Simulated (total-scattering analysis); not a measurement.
# G(r) of glassy 48SiO₂–20Al₂O₃–9CaO–24Na₂O (mol %)

Glassy 48SiO₂–20Al₂O₃–9CaO–24Na₂O (mol %) at 300 K, in a periodic box of 2399 atoms; classical molecular dynamics, Buckingham and Coulomb pair potential of Guillot and Sator (Geochim. Cosmochim. Acta 71, 1249 (2007)) with the boron terms of Wang et al. (J. Non-Cryst. Solids 498, 294 (2018)). The density is 2.49 g/cm³. All curves are averages over 8.0 ps. How it was made: 2399 atoms placed at random at 2.49 g/cm³, melted at 3300 K for 8 ps, cooled at 200 K/ps. So fast a quench leaves no time for crystals.

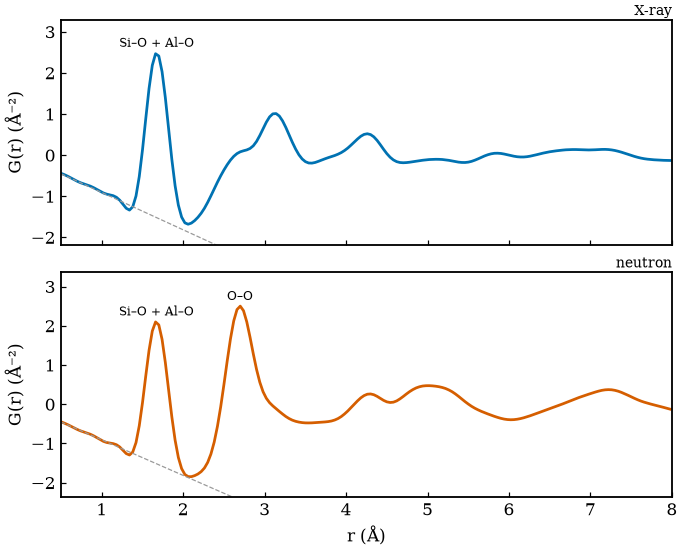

In the X-ray curve the peak at 1.67 Å comes mainly from Si–O and Al–O pairs together. In the neutron curve the peak at 1.67 Å comes mainly from Si–O and Al–O pairs together and that at 2.70 Å from O–O pairs. X-rays bring out Al–Si (6 % of their weight at Q = 0, 2 % for neutrons), neutrons O–O (44 % against 20 %). The dashed line is −4πρ₀r, with 0.0723 atoms per Å³; G(r) runs along it at small r, where there are no pairs. The curves include the broadening of a measurement up to Q = 20 Å⁻¹ with a Lorch window.

Unless a measurement is named, the values are calculated.

Cost of the run (LAMMPS, dynamics of 37162 steps in all, Na344Ca65Al286Si346O1358, 2399 atoms): 7 min of wall time on 1 thread of Arm Neoverse V1, shared host.
